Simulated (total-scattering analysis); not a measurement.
# Amorphous ZnSe: G(r) peak by peak

The sample is amorphous ZnSe at 300 K, 900 atoms in a periodic box. The method: classical molecular dynamics, Stillinger-Weber II-VI potential (Zhou et al., Phys. Rev. B 88, 085309 (2013)). The density is 4.90 g/cm³. All curves are averages over 8.0 ps. How it was made: 900 atoms placed at random at 5.1 g/cm³, melted at 2600 K for 8 ps, cooled at 200 K/ps. So fast a quench leaves no time for crystals.

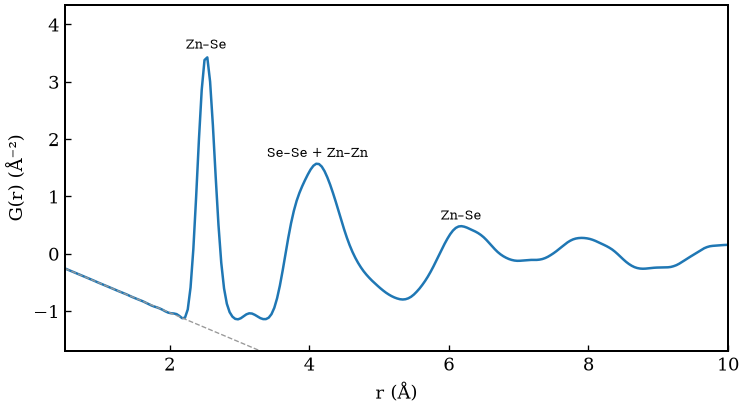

Here the peak at 2.52 Å comes mainly from Zn–Se pairs, that at 4.11 Å from Se–Se and Zn–Zn pairs together and that at 6.18 Å from Zn–Se pairs. The dashed line is −4πρ₀r, with 0.0409 atoms per Å³; G(r) runs along it at small r, where there are no pairs. The curve includes the broadening of a measurement up to Q = 25 Å⁻¹ with a Lorch window. It is the one for X-rays.

Unless a measurement is named, the values are calculated.

Run time: 36 s on 1 thread of AMD EPYC 9R45 (Zen 5), shared host (LAMMPS, dynamics of 33700 steps in all, ZnSe, 900 atoms).
